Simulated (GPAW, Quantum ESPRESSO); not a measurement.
**Ni K ELNES/XANES of NiSe (Sederholmite, P6_3/mmc) from DFT**

Do two independent programs agree on the Ni K edge of NiSe (Sederholmite, P6_3/mmc)? The same cell and functional are run with XSpectra and with GPAW.

Main program and level: Quantum ESPRESSO 7.5; core-hole supercells, plane-wave PAW LDA (first program; GPAW 26.7.0 follows as the second).

## (1) The starting structure

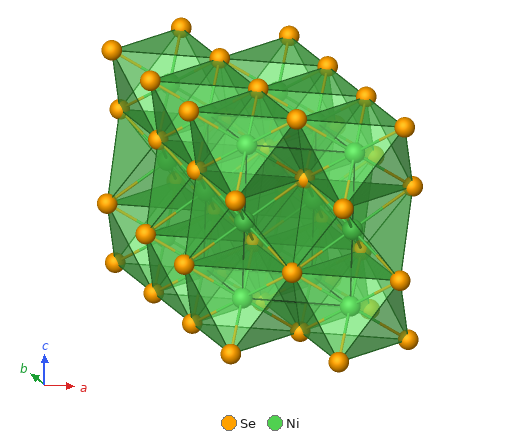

The cell as given, slightly off an axis (selenium orange, nickel green). 1×2×1 cells are drawn. Some periodic images of atoms are drawn too.

## (2) The field without a hole (Quantum ESPRESSO)

A plain self-consistent run shows whether there is a gap and which moments survive; both decide the set-up of the core-hole run.

The PAW data sets are made with ld1.x, with reconstruction data.

The input, scf.in:

```
&control
   calculation='scf', prefix='x', pseudo_dir='../pp', outdir='tmp', tprnfor=.true.
/
&system
   ibrav=0, nat=4, ntyp=3, nbnd=20
   ecutwfc=47, ecutrho=270
   occupations='smearing', smearing='mv', degauss=0.015
   nspin=2
   starting_magnetization(2)=0.20
   starting_magnetization(3)=-0.20
/
&electrons
   conv_thr=4.0e-08, electron_maxstep=120
   mixing_beta=0.3, mixing_mode='local-TF'
/
ATOMIC_SPECIES
Se 1.0 Se.lda-n-kjpaw.UPF
Ni3 1.0 Ni.lda-n-kjpaw.UPF
Ni2 1.0 Ni.lda-n-kjpaw.UPF
CELL_PARAMETERS angstrom
  3.66130000 0.00000000 0.00000000
  -1.83065000 3.17077881 0.00000000
  0.00000000 0.00000000 5.35620000
ATOMIC_POSITIONS crystal
Se   0.66666667 0.33333333 0.75000000
Se   0.33333333 0.66666667 0.25000000
Ni3  0.00000000 0.00000000 0.50000000
Ni2  0.00000000 0.00000000 0.00000000
K_POINTS automatic
8 8 5 0 0 0
```

Run with:

```sh
OMP_NUM_THREADS=1 mpirun --oversubscribe --bind-to none -np 4 pw.x -nk 4 -in scf.in > scf.out
```

What it wrote:

```text
     [... banner and references ...]
using ibrav=0 with symmetry is DISCOURAGED, use correct ibrav instead

     G-vector sticks info
     --------------------

     Using Slab Decomposition

     bravais-lattice index     =            0
     lattice parameter (alat)  =       6.9189  a.u.
     unit-cell volume          =     419.6185 (a.u.)^3
     number of atoms/cell      =            4
     number of atomic types    =            3
     number of electrons       =        32.00
     number of Kohn-Sham states=           20
     kinetic-energy cutoff     =      47.0000  Ry
     charge density cutoff     =     270.0000  Ry
     scf convergence threshold =      4.0E-08
     mixing beta               =       0.3000
     number of iterations used =            8  local-TF  mixing
     Exchange-correlation= SLA  PZ   NOGX NOGC
                           (   1   1   0   0   0   0   0)

     celldm(1)=   6.918854  celldm(2)=   0.000000  celldm(3)=   0.000000
     celldm(4)=   0.000000  celldm(5)=   0.000000  celldm(6)=   0.000000

     crystal axes: (cart. coord. in units of alat)
               a(1) = (   1.000000   0.000000   0.000000 )
               a(2) = (  -0.500000   0.866025   0.000000 )
               a(3) = (   0.000000   0.000000   1.462923 )

     reciprocal axes: (cart. coord. in units 2 pi/alat)
               b(1) = (  1.000000  0.577350 -0.000000 )
               b(2) = (  0.000000  1.154701  0.000000 )
               b(3) = (  0.000000 -0.000000  0.683563 )

     PseudoPot. #1 for Se:     Pseudo is Projector augmented-wave + core cor, Zval =  6.0

     PseudoPot. #2 for Ni:     Pseudo is Projector augmented-wave + core cor, Zval = 10.0

     PseudoPot. #3 for Ni:     Pseudo is Projector augmented-wave + core cor, Zval = 10.0

     atomic species   valence    mass     pseudopotential
     Se                6.00     1.00000     Se( 1.00)
     Ni3              10.00     1.00000     Ni( 1.00)
     Ni2              10.00     1.00000     Ni( 1.00)

     Starting magnetic structure
     atomic species   magnetization
     Se              0.000
     Ni3             0.200
     Ni2            -0.200

     12 Sym. Ops., with inversion, found

   Cartesian axes

     site n.     atom                  positions (alat units)
         1        Se     tau(   1) = (   0.5000000   0.2886751   1.0971923  )
         2        Se     tau(   2) = (  -0.0000000   0.5773503   0.3657308  )
         3        Ni3    tau(   3) = (   0.0000000   0.0000000   0.7314615  )
         4        Ni2    tau(   4) = (   0.0000000   0.0000000   0.0000000  )

     number of k points=    40  Marzari-Vanderbilt smearing, width (Ry)=  0.0150
                       cart. coord. in units 2pi/alat
        k(    1) = (   0.0000000   0.0000000   0.0000000), wk =   0.0031250
        k(    2) = (   0.0000000   0.0000000   0.1367126), wk =   0.0062500
        k(    3) = (   0.0000000   0.0000000   0.2734252), wk =   0.0062500
        k(    4) = (   0.0000000   0.1443376   0.0000000), wk =   0.0187500
        k(    5) = (   0.0000000   0.1443376   0.1367126), wk =   0.0187500
[...]
k(   38) = (  -0.1250000   0.3608439  -0.2734252), wk =   0.0375000
        k(   39) = (  -0.1250000   0.5051815  -0.1367126), wk =   0.0375000
        k(   40) = (  -0.1250000   0.5051815  -0.2734252), wk =   0.0375000

     Dense  grid:    31361 G-vectors     FFT dimensions: (  40,  40,  54)

     Smooth grid:    18237 G-vectors     FFT dimensions: (  32,  32,  45)

     Generating pointlists ...
     new r_m :   0.2819 (alat units)  1.9506 (a.u.) for type    1
     new r_m :   0.2819 (alat units)  1.9506 (a.u.) for type    2
     new r_m :   0.2819 (alat units)  1.9506 (a.u.) for type    3

     Initial potential from superposition of free atoms

     starting charge      31.9995, renormalised to      32.0000
[...]
11.7155  11.7155  13.6306  14.2252

          k = 0.0000 0.0000 0.2734 (  2272 PWs)   bands (ev):

    -4.7450  -4.0949   5.0522   6.3466   6.3466   6.6983   6.9389   6.9389
[...]
11.3237  11.3237  14.4919  14.9814

          k = 0.0000 0.1443 0.0000 (  2299 PWs)   bands (ev):

[...]
11.0317  11.7697  14.2366  14.5795

          k = 0.0000 0.1443 0.1367 (  2295 PWs)   bands (ev):

[...]
11.0438  11.6161  14.5831  14.9182

[...]
k = 0.0000-0.5774 0.0000 (  2282 PWs)   bands (ev):

[...]
k = 0.0000-0.5774 0.1367 (  2272 PWs)   bands (ev):

[...]
k = 0.0000-0.5774 0.2734 (  2272 PWs)   bands (ev):

[...]
k = 0.0000 0.1443-0.1367 (  2295 PWs)   bands (ev):

[...]
k = 0.0000 0.1443-0.2734 (  2299 PWs)   bands (ev):

[...]
k = 0.0000 0.2887-0.1367 (  2300 PWs)   bands (ev):

[...]
k = 0.0000 0.2887-0.2734 (  2285 PWs)   bands (ev):

[...]
k = 0.0000 0.4330-0.1367 (  2282 PWs)   bands (ev):

[...]
k =-0.1250 0.3608-0.1367 (  2287 PWs)   bands (ev):

[...]
k =-0.1250 0.3608-0.2734 (  2279 PWs)   bands (ev):

[...]
k =-0.1250 0.5052-0.1367 (  2280 PWs)   bands (ev):

[...]
k =-0.1250 0.5052-0.2734 (  2283 PWs)   bands (ev):

[...]
------ SPIN DOWN ----------

[...]
k = 0.0000-0.5774 0.0000 (  2282 PWs)   bands (ev):

[...]
k = 0.0000-0.5774 0.1367 (  2272 PWs)   bands (ev):

[...]
k = 0.0000-0.5774 0.2734 (  2272 PWs)   bands (ev):

[...]
k = 0.2500 0.5774 0.0000 (  2264 PWs)   bands (ev):

[...]
k = 0.2500 0.5774 0.1367 (  2268 PWs)   bands (ev):

[...]
k = 0.2500 0.5774 0.2734 (  2281 PWs)   bands (ev):

[...]
k = 0.0000 0.2887-0.2734 (  2285 PWs)   bands (ev):

[...]
k = 0.0000 0.4330-0.1367 (  2282 PWs)   bands (ev):

[...]
k = 0.0000 0.4330-0.2734 (  2290 PWs)   bands (ev):

[...]
k =-0.1250 0.3608-0.1367 (  2287 PWs)   bands (ev):

[...]
k =-0.1250 0.3608-0.2734 (  2279 PWs)   bands (ev):

[...]
10.4470  11.2330  14.6034  15.2180

          k =-0.1250 0.5052-0.1367 (  2280 PWs)   bands (ev):

[...]
7.9045   8.5885   8.6738   8.8136   8.8476   9.1023   9.1243   9.9042
    10.4793  11.2733  14.1535  15.2349

          k =-0.1250 0.5052-0.2734 (  2283 PWs)   bands (ev):

    -3.5198  -3.3313   3.3588   3.7536   5.6966   5.9517   6.6335   6.7406
     8.1937   8.5003   8.7320   8.7690   8.8033   8.9307   9.3614   9.8168
    10.6950  11.5334  13.8903  14.9062

     the Fermi energy is    10.2880 ev

!    total energy              =    -727.47165991 Ry
     total all-electron energy =    -15781.263521 Ry
     estimated scf accuracy    <          1.4E-09 Ry
     smearing contrib. (-TS)   =       0.00085531 Ry
     internal energy E=F+TS    =    -727.47251522 Ry

     The total energy is F=E-TS. E is the sum of the following terms:
     one-electron contribution =     -46.90131393 Ry
     hartree contribution      =      59.71589958 Ry
     xc contribution           =     -95.04341530 Ry
     ewald contribution        =    -157.66356655 Ry
     one-center paw contrib.   =    -487.58011900 Ry

     total magnetization       =    -0.00 Bohr mag/cell
     absolute magnetization    =     0.00 Bohr mag/cell

     convergence has been achieved in  14 iterations

     Forces acting on atoms (cartesian axes, Ry/au):

     atom    1 type  1   force =     0.00000000    0.00000000   -0.00000003
     atom    2 type  1   force =    -0.00000000    0.00000000    0.00000003
     atom    3 type  2   force =     0.00000000    0.00000000    0.00000000
     atom    4 type  3   force =     0.00000000    0.00000000    0.00000000

     Total force =     0.000000     Total SCF correction =     0.000004
     SCF correction compared to forces is large: reduce conv_thr to get better values

     XML data file, charge density, pseudopotentials, collected wavefunctions

=------------------------------------------------------------------------------=
   JOB DONE.
=------------------------------------------------------------------------------=
```

It took 22 s on 4 MPI ranks of Arm Neoverse V1, shared host; peak memory 0.12 GiB; 86 s of CPU time.

Absorbing atoms carry a label of their own (element plus a letter or digit), as the spectrum program needs them as separate species.

The mesh shows no gap, so the system is treated as a metal and the core electron is put at the Fermi level (neutral cell).

## (3) Spectrum without a core hole, Ni atom 3 (Quantum ESPRESSO)

Without a hole the spectrum is the empty density of states of the right symmetry on the absorber, weighted by matrix elements. It needs only the small cell and serves as the baseline.

The absorber has 6 Se at 2.50 Å (octahedral, site symmetry -3m).

The input, xspectra.in:

```
&input_xspectra
   calculation='xanes_dipole', edge='K'
   prefix='x', outdir='tmp', xiabs=2, xe0=10.288
   xonly_plot=.false., x_save_file='xanes.sav'
   xniter=3000, xcheck_conv=20, xerror=0.005
   xcoordcrys=.false., xepsilon(1)=1, xepsilon(2)=0, xepsilon(3)=0
/
&plot
   xnepoint=413, xemin=-10, xemax=45, terminator=.true., cut_occ_states=.true.
   xgamma=0.4
/
&pseudos
   filecore='../Ni.wfc'
/
&cut_occ
   cut_desmooth=0.1, cut_stepl=0.05, cut_stepu=0.05, cut_ierror=1e-5
/
7 7 5 0 0 0
```

Run with:

```sh
OMP_NUM_THREADS=1 mpirun --oversubscribe --bind-to none -np 4 xspectra.x -nk 4 -in xspectra.in > xspectra.out
```

What it wrote:

```text
     [... banner and references ...]
Reading input_file

     calculation: xanes_dipole

     xepsilon  [cartesian coordinates]:   1.000000   0.000000   0.000000

     xonly_plot: FALSE
        => complete calculation: Lanczos + spectrum plot

     filecore (core-wavefunction file): ../Ni.wfc

     main plot parameters:
        cut_occ_states: TRUE
        gamma_mode:  constant
        -> using xgamma [eV]:  0.40
        xemin [eV]: -10.00
        xemax [eV]:  45.00
        xnepoint:  413
        xe0 [eV]:  10.288000 (energy zero read in input file)

[...]
Results of STEP 1 successfully written in x_save_file
     x_save_file name:
     ->  xanes.sav
     x_save_file version:  2

     ... End STEP 1 ...

     ... Begin STEP 2 ...

     The spectrum is calculated using the following parameters:
        xe0 [eV]:   10.2880
        the occupied states are elimintate from the spectrum
        xemin [eV]: -10.00
        xemax [eV]:  45.00
        xnepoint:  413
        constant broadening parameter [eV]:    0.400
        Core level energy [eV]:  -8333.
         (from electron binding energy of neutral atoms in X-ray data booklet)

     Cross-section successfully written in xanes.dat

     ... End STEP 2 ...

                                END JOB XSpectra
```

The job ended after 1.8 min (4 MPI ranks; peak memory 0.09 GiB; 7.2 min of CPU time).

The core hole lives too briefly for so narrow a line (tabulated full width 1.4 eV). The run keeps xgamma small, and the tables are broadened afterwards: Lorentzian half width 0.72 eV up to 4 eV, rising linearly to 1.75 eV at 25 eV (not a setting of the program: the run's 0.4 eV curve was folded afterwards with a further Lorentzian).

The Ni K spectrum, Ni atom 3, no core hole (energy from the energy zero of the input (xe0, at the border of filled and empty states); intensity scaled to a mean of 1 over the first 20 eV; folded afterwards to Lorentzian half width 0.72 eV up to 4 eV, rising linearly to 1.75 eV at 25 eV; the points at xe0, where the cut of filled states can leave a spike, are interpolated; polarised curves are means over the symmetry-equivalent atoms):

```csv
E (eV),isotropic,ε ⊥ c,ε ∥ c
-2.0,0.07,0.08,0.07
-0.5,0.14,0.14,0.13
1.0,0.22,0.22,0.20
2.5,0.22,0.22,0.23
4.0,0.50,0.49,0.54
5.5,0.86,0.86,0.86
7.0,1.35,1.40,1.26
8.5,1.31,1.32,1.29
10.0,1.14,1.12,1.17
11.5,1.12,1.13,1.10
13.0,1.27,1.30,1.22
14.5,1.26,1.28,1.20
16.0,1.36,1.37,1.34
17.5,1.30,1.24,1.40
19.0,1.24,1.19,1.34
20.5,1.29,1.26,1.35
22.0,1.28,1.30,1.24
23.5,1.23,1.25,1.19
25.0,1.26,1.27,1.24
26.5,1.27,1.27,1.27
28.0,1.22,1.23,1.22
29.5,1.20,1.19,1.20
31.0,1.18,1.17,1.21
```

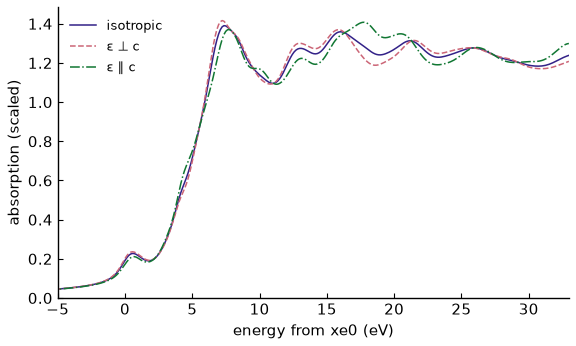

The Ni K edge, Ni atom 3, no core hole: main maxima at 7.4, 16.0 and 21.2 eV.

Main maxima below 30 eV (height): 0.5 eV (0.23), 7.4 eV (1.39), 13.1 eV (1.27), 16.0 eV (1.36), 21.2 eV (1.31) and 25.9 eV (1.28). A K edge sees empty p states, which here mix into the lowest empty bands, so that weight starts at the zero.

## (4) Reference energy of the supercell (Quantum ESPRESSO)

The photon energy needs a difference of total energies, so the cell and mesh of the coming hole run are first run without a hole.

The input, scf.in:

```
&control
   calculation='scf', prefix='x', pseudo_dir='../pp', outdir='tmp', tprnfor=.true.
/
&system
   ibrav=0, nat=12, ntyp=3, nbnd=59
   ecutwfc=47, ecutrho=270
   occupations='smearing', smearing='mv', degauss=0.015
   nspin=2
   starting_magnetization(2)=0.20
   starting_magnetization(3)=-0.20
/
&electrons
   conv_thr=1.2e-07, electron_maxstep=120
   mixing_beta=0.3, mixing_mode='local-TF'
/
ATOMIC_SPECIES
Se 1.0 Se.lda-n-kjpaw.UPF
Ni 1.0 Ni.lda-n-kjpaw.UPF
Ni2 1.0 Ni.lda-n-kjpaw.UPF
CELL_PARAMETERS angstrom
  -5.49195000 3.17077881 0.00000000
  -5.49195000 -3.17077881 0.00000000
  3.66130000 0.00000000 5.35620000
ATOMIC_POSITIONS crystal
Se   0.25000000 0.91666667 0.75000000
Se   0.58333333 0.25000000 0.75000000
Se   0.91666667 0.58333333 0.75000000
Se   0.41666667 0.75000000 0.25000000
Se   0.75000000 0.08333333 0.25000000
Se   0.08333333 0.41666667 0.25000000
Ni   0.16666667 0.16666667 0.50000000
Ni   0.50000000 0.50000000 0.50000000
Ni   0.83333333 0.83333333 0.50000000
Ni2  0.00000000 0.00000000 0.00000000
Ni2  0.33333333 0.33333333 0.00000000
Ni2  0.66666667 0.66666667 0.00000000
K_POINTS automatic
5 5 5 0 0 0
```

Run with:

```sh
OMP_NUM_THREADS=1 mpirun --oversubscribe --bind-to none -np 4 pw.x -nk 4 -in scf.in > scf.out
```

What it wrote:

```text
     [... banner and references ...]
[banner, memory and clock lines left out]
Found identity + (  0.3333  0.3333  0.0000) symmetry
     This is a supercell, fractional translations are disabled
     using ibrav=0 with symmetry is DISCOURAGED, use correct ibrav instead

     G-vector sticks info

     bravais-lattice index     =            0
     lattice parameter (alat)  =      11.9838  a.u.
[...]
atom    3 type  1   force =    -0.00000026    0.00000065    0.00000307
[...]
atom   11 type  3   force =     0.00000000    0.00000000    0.00000249
     atom   12 type  3   force =    -0.00000000    0.00000000   -0.00000249

     Total force =     0.000009     Total SCF correction =     0.000064
     SCF correction compared to forces is large: reduce conv_thr to get better values

     XML data file, charge density, pseudopotentials, collected wavefunctions
[key lines of the parts left out:]
!    total energy              =   -2182.41450787 Ry
total magnetization       =    -0.00 Bohr mag/cell
the Fermi energy is    10.2922 ev
convergence has been achieved in  15 iterations
```

It took 3.7 min on 4 MPI ranks; peak memory 0.33 GiB.

Reference energy: -644145.079 eV with the cores included.

## (5) The atom with a core hole (Quantum ESPRESSO)

The final state has one core electron fewer, so a PAW data set is made for an atom with that hole.

The input, Ni.lda-n-kjpaw-1sch.ld1.in:

```
&input
   title='Ni', zed=28., rel=1, iswitch=3, dft='PZ',
   config='1s1 2s2 2p6 3s2 3p6 4s2 4p0 3d9'
/
&inputp
   file_pseudopw='Ni.lda-n-kjpaw-1sch.UPF', author='',
   lpaw=.true.,
   pseudotype=3,
   lloc=-1,
   rcloc=2.1,
   which_augfun='PSQ',
   rmatch_augfun_nc=.true.,
   nlcc=.true.,
   new_core_ps=.true.,
   rcore=1.0,
   tm=.true.,
   zval=11,
   lgipaw_reconstruction=.true., use_paw_as_gipaw=.true.
/
6
4S  1  0  2.00  0.00  1.30  2.20  0.0
4S  1  0  0.00  6.30  1.30  2.20  0.0
4P  2  1  0.00  0.00  1.30  2.20  0.0
4P  2  1  0.00  6.50  1.30  2.20  0.0
3D  3  2  9.00  0.00  1.30  1.80  0.0
3D  3  2  0.00  -0.40  1.30  1.80  0.0
```

Run with:

```sh
ld1.x < Ni.lda-n-kjpaw-1sch.ld1.in > Ni.lda-n-kjpaw-1sch.ld1.out
```

What it wrote:

```text
     [... banner and references ...]
PAW data will be used for GIPAW calculation
     --------------------------- All-electron run ----------------------------

     Ni
     scalar relativistic calculation

     atomic number is 28.00
     dft =PZ   lsd =0 sic =0 latt =0  beta=0.20 tr2=1.0E-14
     Exchange-correlation= PZ
                           (   1   1   0   0   0   0   0)
     mesh =1195 r(mesh) =  98.77016 a.u. xmin = -7.00 dx = 0.01250
     1 Ry =  13.60569312 eV, c = 137.03599908

     n l     nl                  e(Ry)          e(Ha)          e(eV)
     1 0     1S 1( 1.00)      -625.5175      -312.7587     -8510.5985
     2 0     2S 1( 2.00)       -76.5321       -38.2661     -1041.2727
     2 1     2P 1( 6.00)       -67.5828       -33.7914      -919.5115
[...]
final scf error:  6.0E-15 reached in  25 iterations

     Etot =   -2422.963619 Ry,   -1211.481809 Ha,  -32966.099443 eV

     Ekin =    2449.761399 Ry,    1224.880700 Ha,   33330.701820 eV
     Encl =   -5980.498563 Ry,   -2990.249281 Ha,  -81368.828166 eV
     Eh   =    1215.055174 Ry,     607.527587 Ha,   16531.667824 eV
     Exc  =    -107.281629 Ry,     -53.640814 Ha,   -1459.640922 eV

     normalization and overlap integrals

     s(1S/1S) =  1.000000  <r> =   0.0536  <r2> =    0.0039  r(max) =   0.0353
     s(1S/2S) = -0.003855
     s(1S/3S) = -0.001432
     s(1S/4S) = -0.000346
     s(2S/2S) =  1.000000  <r> =   0.2391  <r2> =    0.0674  r(max) =   0.2004
[...]
s(2P/2P) =  1.000000  <r> =   0.2074  <r2> =    0.0527  r(max) =   0.1581
     s(2P/3P) = -0.000683
     s(2P/4P) = -0.000103
     s(3S/3S) =  1.000000  <r> =   0.7205  <r2> =    0.6004  r(max) =   0.6174
[...]
Ekin =    2449.761399 Ry,    1224.880700 Ha,   33330.701820 eV
     Encl =   -5980.498563 Ry,   -2990.249281 Ha,  -81368.828166 eV
     Eh   =    1215.055174 Ry,     607.527587 Ha,   16531.667824 eV
     Exc  =    -107.281629 Ry,     -53.640814 Ha,   -1459.640922 eV

     normalization and overlap integrals

[...]
s(2S/4S) = -0.000199
     s(2P/2P) =  1.000000  <r> =   0.2074  <r2> =    0.0527  r(max) =   0.1581
     s(2P/3P) = -0.000683
     s(2P/4P) = -0.000103
     s(3S/3S) =  1.000000  <r> =   0.7205  <r2> =    0.6004  r(max) =   0.6174
     s(3S/4S) = -0.000116
     s(3P/3P) =  1.000000  <r> =   0.7471  <r2> =    0.6603  r(max) =   0.6174
     s(3P/4P) = -0.000063
     s(4S/4S) =  1.000000  <r> =   2.7447  <r2> =    8.8232  r(max) =   2.1821
     s(4P/4P) =  1.000000  <r> =   4.1575  <r2> =   21.0528  r(max) =   3.0966
     s(3D/3D) =  1.000000  <r> =   0.9526  <r2> =    1.2323  r(max) =   0.5947

     ------------------------ End of All-electron run ------------------------

     ---------------------- Testing the pseudopotential ----------------------

     Ni
     scalar relativistic calculation

     atomic number is 28.00   valence charge is 11.00
     dft = SLA  PZ   NOGX NOGC   lsd =0 sic =0 latt =0  beta=0.20 tr2=1.0E-14
     mesh =1195 r(mesh) =  98.77016 xmin = -7.00 dx = 0.01250

     n l     nl             e AE (Ry)        e PS (Ry)    De AE-PS (Ry)
[...]
2 1     4P   1( 0.00)       -0.09875       -0.09875        0.00000
     3 2     3D   1( 9.00)       -0.74339       -0.74340        0.00000

     eps = 1.6E-15  iter =  4

     Etot =   -2422.963619 Ry,   -1211.481809 Ha,  -32966.099443 eV
     Etotps =  -185.637683 Ry,     -92.818842 Ha,   -2525.729353 eV

     Ekin =     187.049430 Ry,      93.524715 Ha,    2544.937146 eV
     Encl =    -362.496068 Ry,    -181.248034 Ha,   -4932.010263 eV
     Ehrt =      97.090578 Ry,      48.545289 Ha,    1320.984613 eV
     Ecxc =    -107.281624 Ry,     -53.640812 Ha,   -1459.640849 eV
     (Ecc =     -20.644917 Ry,     -10.322458 Ha,    -280.888400 eV)

     ---------------------- End of pseudopotential test ----------------------
```

Wall time 0.74 s (1 MPI rank); peak memory 0.13 GiB.

Removing the core electron and adding it to the valence shell costs the free atom 8342.3 eV.

[end of part 1 of 4]

[Banner, clock and machine lines of the logs are left out without a mark of their own.]

[Logs are printed without paths, hosts, clocks, repeated set-up lines and the standing remarks that a program may print on its own settings, such as how far it seeks lower states.]

[Hosts, paths, dates, database ids (printed as entryN), source tags and the programs' standing remarks are cut or masked in the printed files.]

[Lists of maxima count a maximum above −3 eV only where it reaches 4 % of the highest in the window and stands out from its surroundings by 2 % of it (1.5 % where it reaches 55 %); shoulders and weaker maxima are passed over, and of the rest the first, up to two pre-edge ones and the few strongest are named.]
